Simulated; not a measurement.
# Band-structure calculation of LaIrSi$_{3}$

- system: LaIrSi$_{3}$ (I4mm, 5 atoms in the cell)
- method: DFT PBEsol, scalar-relativistic, plane waves, PAW, no spin polarisation

The structure derives from an entry of the Crystallography Open Database. Figures and captions count atoms from 1; the log counts them from 0 in places.

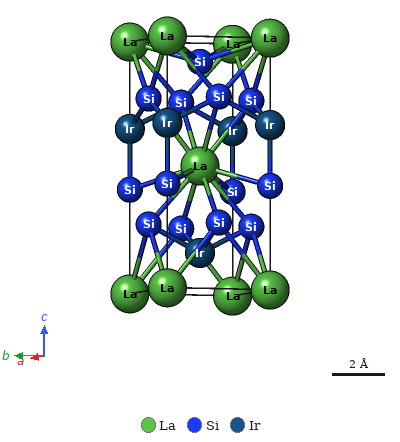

Fig. 1: The structure as given in the input (ball-and-stick view of the cell 2 times as large as that of the calculation, set on its symmetry axes, seen at an oblique angle).

Input:
```yaml
crystal:
  lattice:
    - [-2.1274037478, 2.1274037478, 4.9069338256]
    - [2.1274037478, -2.1274037478, 4.9069338256]
    - [2.1274037478, 2.1274037478, -4.9069338256]
  atoms:
    - { symbol: La, position: [-0.0012832796, -0.0012832796, 0.0] }
    - { symbol: Si, position: [0.7623062293, 0.2623062293, 0.5] }
    - { symbol: Si, position: [0.2623062293, 0.7623062293, 0.5] }
    - { symbol: Si, position: [0.4124797833, 0.4124797833, 0.0] }
    - { symbol: Ir, position: [0.6536910378, 0.6536910378, 0.0] }
basis:
  ecutwfc: 420
kpoints:
  mp_grid: { grid: [12, 12, 12] }
  band_path:
    path:
      - [[0.0, 0.0, 0.0], [0.0, 0.0, 0.5], [0.25, 0.25, 0.25], [0.0, 0.5, 0.0], [0.0, 0.0, 0.0], [0.5, 0.5, -0.5], [0.29699151, 0.70300849, -0.29699151]]
      - [[-0.29699151, 0.29699151, 0.29699151], [0.0, 0.0, 0.0]]
      - [[0.0, 0.0, 0.5], [-0.09398303, 0.09398303, 0.5]]
      - [[0.5, 0.5, -0.09398303], [0.5, 0.5, -0.5]]
    npoints: 14
hamiltonian:
  xc: pbesol
scf:
  occupations: { method: gaussian, width: 0.1 }
  n_extra_bands: 12
output:
  forces: true
  stress: true
  eigenvalues: true
  populations: true
  dos: { projected: true, de: 0.02, nscf_kmesh: { grid: [18, 18, 18] } }
  bader: true
  write_density: true
  write_potential: true
  elf: true
  volumetric_format: npy
```

Run as:
```bash
dft run input.yaml --threads 2 --pin off --max-ram 5120MiB --backend cpu --events-out ev --progress --plain --runs-dir out
```

Output:
```
La: projections on atomic orbitals take those of the free atom [Kr 4d10] 4f0 5s2 5p6 5d1 6s2, of charge +0.00 (hamiltonian.pseudopotentials.projection_atoms); the dataset's partial waves leave at most 1.9e-5 of an orbital's norm unspanned inside its sphere
scf.n_extra_bands = 12 over 20 filled bands (N_el = 40.0): the run solves 32 bands
Engine: dft, aarch64-unknown-linux-gnu
Pseudopotentials: kind: paw
Pseudopotential: La, paw, valence charge 11, recommended cutoff 420 eV (normal), La.paw
Pseudopotential: Si, paw, valence charge 4, recommended cutoff 420 eV (normal), Si.paw
Pseudopotential: Ir, paw, valence charge 17, recommended cutoff 420 eV (normal), Ir.paw
Functional definition: PBEsol
  exchange = pbesol_x
  correlation = pbesol_c
Crystal: 5 atoms, lattice volume = 88.832 Å³
Basis set: ecut = 420 eV, 1713 PW (Γ), exchange–correlation on 80×80×80 points (8 copies of the dense FFT grid, shifted against one another)
Bands: 32, of which v1, the nominal top of the filled ones, is band 20 counted from 1 (19 counted from 0)
Symmetry: 8 space group operations
Space group: I4mm (ITA 107), of the structure as read, at distance tolerance 4.5e-5 Å
k-points: 163 of 1728 (time reversal used)
Non-local potential: La, projectors of the file, l = 0: 3, l = 1: 2, l = 2: 2, l = 3: 3
Non-local potential: Si, projectors of the file, l = 0: 2, l = 1: 2, l = 2: 2
Non-local potential: Ir, projectors of the file, l = 0: 3, l = 1: 2, l = 2: 2, l = 3: 1
PAW form: soft (Blöchl's): semilocal exchange-correlation on the pseudo side does not see the compensation charge
PAW frozen core: La, regenerated for the run's functional, and the local potential with it (the file was generated under x = pbe(κ = 0.804, μ = 0.2195149727645171), c = pbe(β = 0.06672455060314922))
PAW frozen core: Si, regenerated for the run's functional, and the local potential with it (the file was generated under x = pbe(κ = 0.804, μ = 0.2195149727645171), c = pbe(β = 0.06672455060314922))
PAW frozen core: Ir, regenerated for the run's functional, and the local potential with it (the file was generated under x = pbe(κ = 0.804, μ = 0.2195149727645171), c = pbe(β = 0.06672455060314922))
PAW one-centre angular grid: La, 590 points (default); XC on 64 Gauss nodes
PAW one-centre angular grid: Si, 110 points (default); XC on 64 Gauss nodes
PAW one-centre angular grid: Ir, 590 points (default); XC on 64 Gauss nodes
Initial density: superposition of atomic densities (neutral atoms: chi_scale 0, normalization atom), corrected by the library's trained network
Initial wavefunctions: pseudopotential atomic-orbital guess
Functional: x = pbesol(κ = 0.804, μ = 0.12345679012345678), c = pbesol(β = 0.046)
SCF iter   1: F=—  HF=-19829.370178 eV  |F-HF|=—  |Δ(HF+E_count)|=         —  Δρ=4.22e-3  dr2=2.15e-2  ethr=1.77e-3  ⟨swp⟩=6.0  Hψ=23522  notcnv=0  defer=2
preconditioner: auto → Kerker (q_TF=auto, 2.389 Å⁻¹)  [metal: Δε(μ)=0.013 eV  Ē_g=9.339 eV  σ=0.100 eV  W_gap=0.07  n_scr=14 (ndim 8)  ℏωp=21.6 eV  f_vac=0.000  D(μ)=1.79/eV (n_scr^D=10)]
SCF iter   2: F=—  HF=-19829.368218 eV  |F-HF|=—  |Δ(HF+E_count)|=   1.96e-3  Δρ=2.37e-3  dr2=6.30e-3  ethr=5.38e-5  ⟨swp⟩=1.4  Hψ=6873  notcnv=0  defer=3
SCF iter   3: F=—  HF=-19829.367327 eV  |F-HF|=—  |Δ(HF+E_count)|=   8.91e-4  Δρ=8.67e-4  dr2=1.29e-3  ethr=1.57e-5  ⟨swp⟩=2.1  Hψ=6428  notcnv=0  defer=3
SCF iter   4: F=—  HF=-19829.367108 eV  |F-HF|=—  |Δ(HF+E_count)|=   2.19e-4  Δρ=1.81e-4  dr2=4.64e-5  ethr=3.23e-6  ⟨swp⟩=2.0  Hψ=6287  notcnv=0  defer=3
SCF iter   5: F=—  HF=-19829.367118 eV  |F-HF|=—  |Δ(HF+E_count)|=   1.01e-5  Δρ=7.62e-5  dr2=4.46e-6  ethr=1.16e-7  ⟨swp⟩=2.2  Hψ=6689  notcnv=0  defer=3
SCF iter   6: F=—  HF=-19829.367118 eV  |F-HF|=—  |Δ(HF+E_count)|=   3.86e-7  Δρ=1.24e-5  dr2=2.25e-7  ethr=1.12e-8  ⟨swp⟩=2.5  Hψ=7151  notcnv=0  defer=3
SCF iter   7: F=-19829.367118 eV  HF=-19829.367118 eV  |F-HF|=3.77e-9  |Δ(HF+E_count)|=   3.91e-8  Δρ=2.77e-6  dr2=9.00e-9  ethr=2.50e-10  ⟨swp⟩=11.6  Hψ=34201  notcnv=0
SCF 1 converged in 7 iterations: F = -19829.367118 eV  dr2 = 9.00e-9
  greatest PAW one-centre occupation: 1.000 electrons in one spin orbital (limit 2), on the Ir atom at site 4 (counted from 0), in its partial waves of l = 0
```

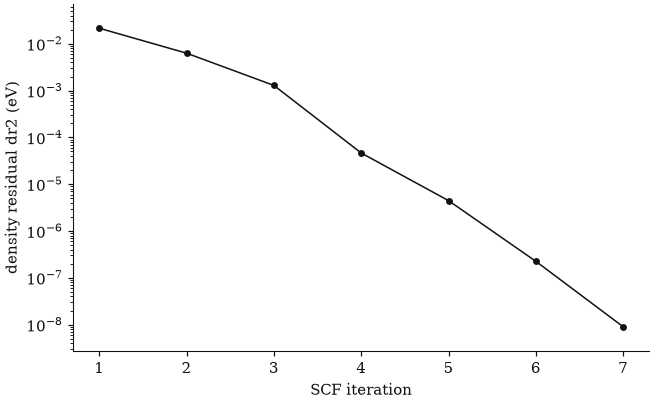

Fig. 2: Convergence of the self-consistent field: density residual dr2 against the SCF iteration. The residual falls at every step.

```
NSCF: frozen V_eff on 130 k-points
NSCF: frozen V_eff on 480 k-points
SCF converged after 7 iterations
Free energy (F): -19829.367118 eV
Harris-Foulkes:  -19829.367118 eV  (|F-HF|=3.77e-9)
Internal energy: -19829.358147 eV  (E = F + TS)
E sigma→0 (E₀):  -19829.362632 eV
Entropy (-TS):   -0.008971 eV (-1.794 meV/atom)
Fermi energy:    13.641038 eV
--- Per-component energies (eV) ---
  E_band       = -203.477612
  E_kinetic    = 944.096185
  E_local      = -2483.441283  (includes V_loc(G=0)·N_el)
  E_nonlocal   = 249.724358
  E_hartree    = 993.994419
  E_xc         = -574.116718
  E_vxc        = -594.297971  (∫ρ·V_xc dr)
  E_paw        = -15914.515571  (= ΣΔE_a)
  E_vpaw       = -307.545346  (= ΣTr[D̂ρ^β])
  E_aug_tail   = 0.000088  (compensation charges beyond the density's cutoff)
  E_ewald      = -3045.629101
  E_core_change = 0.529476  (= ΣΔE_core)
  E_smearing   = -0.008971  (= −TS)
  E_closure    = -0.000000  (closes the sum)
  Σ components = -19829.367118   (vs F -19829.367118, Δ=0.00e0)
--- Forces (eV/Å), atoms counted from 1 ---
  atom   1  La    -0.00000000     0.00000000    -0.00068320
  atom   2  Si     0.00000000    -0.00000000    -0.00091786
  atom   3  Si    -0.00000000     0.00000000    -0.00091786
  atom   4  Si     0.00000000    -0.00000000     0.00409711
  atom   5  Ir     0.00000000     0.00000000    -0.00159325
  max |Σ_I F_I| component: 1.51e-5 eV/Å
--- Stress (GPa, compression-positive) ---
       -0.002317       0.000000       0.000000
        0.000000      -0.002317       0.000000
        0.000000       0.000000       0.003662
  P = ⅓ Tr σ = -0.0003 GPa (-0.003 kbar)
--- Band table (eV; the first three rows and the last of 163) ---
  k-point 0: bands = ["-78.5796", "-35.4965", "-35.4965", "-35.4801", "-18.5948", "-2.6082", "-2.3247", "-2.3247", "1.7162", "6.8523", "6.8809", "8.3434", "8.3434", "9.4125", "10.2478", "10.4439", "10.8326", "11.9526", "11.9526", "13.7350", "13.7350", "14.8512", "15.5754", "15.8137", "15.9407", "15.9407", "16.2442", "16.3987", "16.6916", "16.6916", "16.8747", "17.9773"]
  k-point 1: bands = ["-78.5796", "-35.4966", "-35.4966", "-35.4800", "-18.5921", "-2.6018", "-2.3656", "-2.3468", "1.8652", "6.6475", "6.8446", "8.1284", "8.4418", "9.6600", "10.3713", "10.5245", "10.7515", "12.0240", "12.1444", "12.9713", "13.5924", "14.9770", "15.6648", "15.8965", "15.9223", "15.9353", "16.2592", "16.4094", "16.4936", "16.8058", "17.3996", "17.6949"]
  k-point 2: bands = ["-78.5796", "-35.4971", "-35.4970", "-35.4799", "-18.5850", "-2.5886", "-2.4563", "-2.4061", "2.2704", "6.1705", "6.7492", "7.9499", "8.6839", "9.8079", "10.1352", "10.6768", "11.0138", "11.8056", "12.2122", "12.6201", "13.4706", "15.1186", "15.8172", "15.8697", "15.9060", "15.9775", "16.2842", "16.4033", "16.4447", "17.1433", "17.2401", "17.6560"]
  k-point 162: bands = ["-78.5796", "-35.4965", "-35.4965", "-35.4802", "-18.5918", "-2.8300", "-2.3309", "-2.3309", "2.8317", "5.2523", "6.5884", "8.7524", "8.7524", "8.8160", "10.5256", "11.1182", "11.1182", "11.3654", "13.2551", "14.3047", "14.3047", "15.0683", "15.0988", "15.6029", "16.0374", "16.0374", "16.1034", "16.2303", "16.3447", "16.3447", "16.6315", "17.2905"]
--- Löwdin populations: 5 sites ---
  site symbol       q [e]
     0     La     10.9872
     1     Si      3.9671
     2     Si      3.9671
     3     Si      4.0605
     4     Ir     16.6665
  spilling = 0.008790 (of n_electrons = 40.000000)
--- Bader charges: 5 sites ---
  site symbol  charge [e]  shift [e]
     0     La      1.4360     0.0000
     1     Si      0.4291     0.0071
     2     Si      0.4291     0.0071
     3     Si     -0.1973     0.0050
     4     Ir     -2.0970     0.0192
  estimated error of the sums over rays = 1.1e-3 e
```

File bader_charges.tsv:
```
# site	symbol	x_ang	y_ang	z_ang	partial_charge_e	electrons	volume_ang3	relative_density_drop	shared_charge_e	partial_wave_shift_e
# quadrature_error_electrons = 1.1e-3
0	La	0.0000	0.0000	-0.0126	1.43601	55.56399	20.20	-	1.43601	0.00000
1	Si	0.0000	2.1274	2.5742	0.42914	13.57086	13.96	-	0.42914	0.00711
2	Si	2.1274	0.0000	2.5742	0.42909	13.57091	13.96	-	0.42909	0.00711
3	Si	0.0000	0.0000	4.0480	-0.19728	14.19728	16.46	-	-0.19728	0.00496
4	Ir	0.0000	0.0000	6.4152	-2.09696	79.09696	24.26	-	-2.09696	0.01919
```

File populations.tsv:
```
# site	symbol	l	j	q
# orbitals = lowdin
# n_electrons = 40.000000
# spilling = 0.008790
# projection_atom_La: [Kr 4d10] 4f0 5s2 5p6 5d1 6s2
0	La	0_5S	-	1.930955
0	La	0_6S	-	0.433504
0	La	1_5P	-	5.949259
0	La	2_5D	-	2.399959
0	La	3_4F	-	0.273573
1	Si	0_3S	-	1.293528
1	Si	1_3P	-	2.673559
2	Si	0_3S	-	1.293528
2	Si	1_3P	-	2.673559
3	Si	0_3S	-	1.255517
3	Si	1_3P	-	2.805014
4	Ir	0_5S	-	1.963937
4	Ir	0_6S	-	0.637211
4	Ir	1_5P	-	5.983738
4	Ir	2_5D	-	8.081574
```

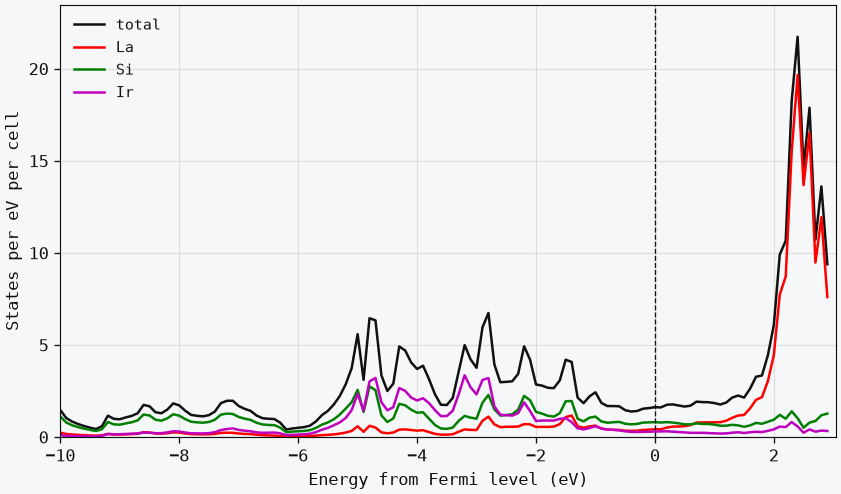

Fig. 3: Density of states (projected on Löwdin-orthogonalised atomic shells), with energies from the Fermi level. There are states at the Fermi level: a metal at this level of theory.

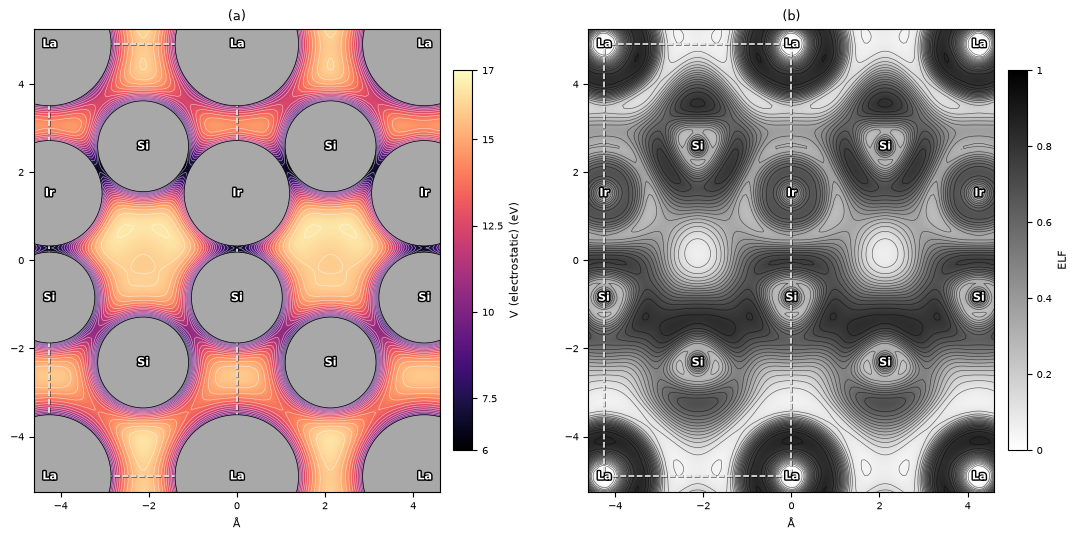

Fig. 4: (a) electrostatic potential (local pseudopotential plus Hartree) felt by an electron; (b) ELF on the (100) plane of the conventional cell. Grey discs, where drawn, cover atomic cores. The section cuts through La, Si and Ir sites. Si–Ir (2.38 Å): the ELF is about 0.50 at the midpoint. La–Si (3.15 Å): the ELF peaks at about 0.65 in the valence shell of Si, 0.9 Å from its nucleus, and drops to about 0.15 between the two atoms; no shared pair; the contact is polar. La–Si (3.35 Å): the ELF peaks at about 0.60 in the valence shell of Si, 1.0 Å from its nucleus, and drops to about 0.10 between the two atoms (a polar contact without a shared pair, in a metal). The strong features right at La and Ir lie inside the PAW spheres (semicore, d or f shells) and say nothing about bonding. Outside the cores the potential energy rises away from the atoms and is highest about 1.9 Å from the nearest atoms; outside the discs it spans about 10 eV, and its zero is arbitrary. Core electrons are frozen (PAW), so the fields are smoothed inside the atomic spheres.

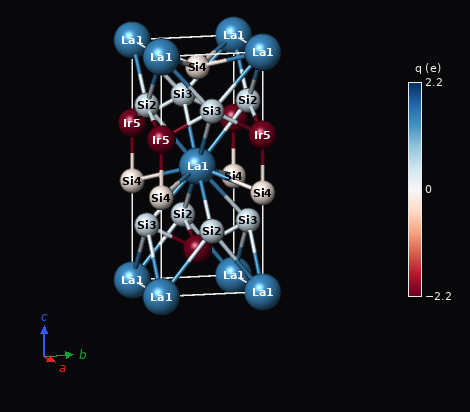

Fig. 5: Bader charges, as the colour of each atom (ball-and-stick view of the cell 2 times as large as that of the calculation, set on its symmetry axes, seen slightly off an axis; atoms are numbered from 1 in the order of the input). By element: La +1.44, Si −0.20 to +0.43 and Ir −2.10 e.

Results in brief:

| quantity | value |
| --- | --- |
| outcome | converged |
| space group (tolerance 0.01 Å) | I4mm (107) |
| electrons treated | 40 |
| free energy | −19829.3671 eV |
| Fermi energy | 13.641 eV |
| gap on the k-point mesh | none (metallic) |
| pressure | 0.00 GPa |
| largest force (length of the vector) | 0.004 eV/Å |
| hardware | 2 threads of Arm Neoverse V1, 24 GiB of memory available, shared host |
| wall time | 2.4 min (CPU time 4.7 min) |
| peak memory | 1 GiB |

Notes:

Spin–orbit coupling is left out, which matters for Ir.
